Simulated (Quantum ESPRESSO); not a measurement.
# How the atoms sit in MnSe

MnSe in the trigonal space group R3̄m, a = 3.821 Å and c = 9.328 Å. The picture shows the structure after relaxing cell and atoms with PBE in Quantum ESPRESSO.

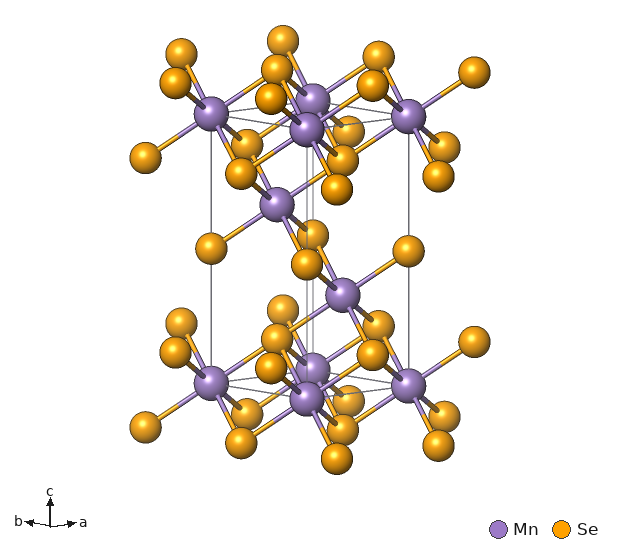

The frame is the conventional cell. Atoms beyond the cell are drawn where they complete the neighbours of those inside.

Each Mn has six Se neighbours, 2.70 Å away, at the corners of a regular octahedron. The MnSe₆ octahedra share edges and corners with one another. Each Se is bound to six Mn. Taken together, the bonds run through the whole crystal in three dimensions.

With 3 formula units in a cell of 118.0 Å³ the density is 5.65 g/cm³.

Run time: 4.2 min on 8 MPI ranks of Arm Neoverse V2, shared host (Quantum ESPRESSO's pw.x, cell relaxation, PBE, spin-polarised, MnSe, 4 atoms, k-mesh 6×6×6, cutoff 612.3 eV).

[This study's Quantum ESPRESSO runs used version 7.5.]
